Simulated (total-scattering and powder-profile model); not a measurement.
# RbCd₄As₃: the same powder, randomly packed and textured

RbCd₄As₃ in the trigonal space group R3̄m, a = 4.475 Å and c = 36.946 Å. The lines were simulated for X-rays of 0.4959 Å, once for crystallites that point in all directions alike and once for a sample with a preferred orientation. Lines that stand closer than their width are drawn as one, and each pattern is scaled to its own strongest.

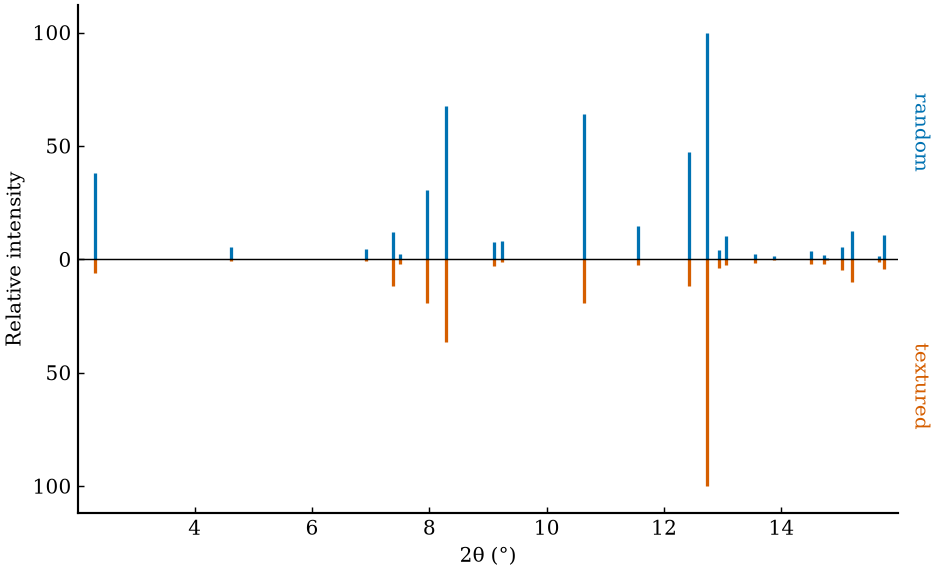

(1 0 10) at 10.6° changes most, from 64 % to 19 % of the strongest peak. The texture follows the March–Dollase function with parameter 1.5, over 1: crystallites lie mostly with (001) planes (on hexagonal axes) standing on the sample's surface, as needles do, and reflections of planes near to (001) lose.
